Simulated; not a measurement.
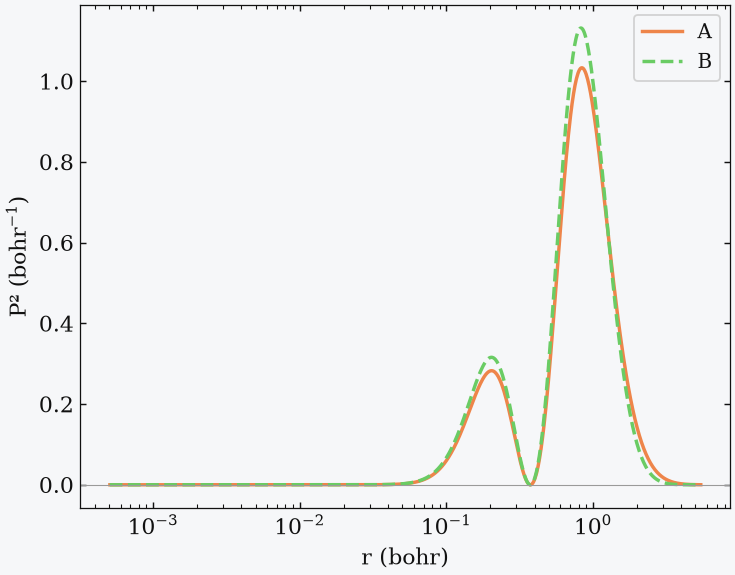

Two charge states of einsteinium were computed: Es²⁺ in [Rn] 5f11 (5f5/2: 6, 5f7/2: 5); Es⁴⁺ in [Rn] 5f9 (5f5/2: 6, 5f7/2: 3). Level of theory: Dirac Kohn-Sham, PBE, spin-unpolarised, spherical densities, finite nucleus. Computed with the in-house radial solver.

The plot shows P² of the 5f5/2 orbital in both runs (large components where relativistic).

Question: Assign A and B.

Answer: A is Es²⁺ in [Rn] 5f11 (5f5/2: 6, 5f7/2: 5) (⟨r⟩ = 1.13 bohr, eigenvalue −19.7 eV); B is Es⁴⁺ in [Rn] 5f9 (5f5/2: 6, 5f7/2: 3) (⟨r⟩ = 1.04 bohr, eigenvalue −50.8 eV). Fewer electrons screen less, so the orbital shrinks.

Run times: two timed runs behind this took 0.18 s of wall time each, on one thread (processor not recorded).
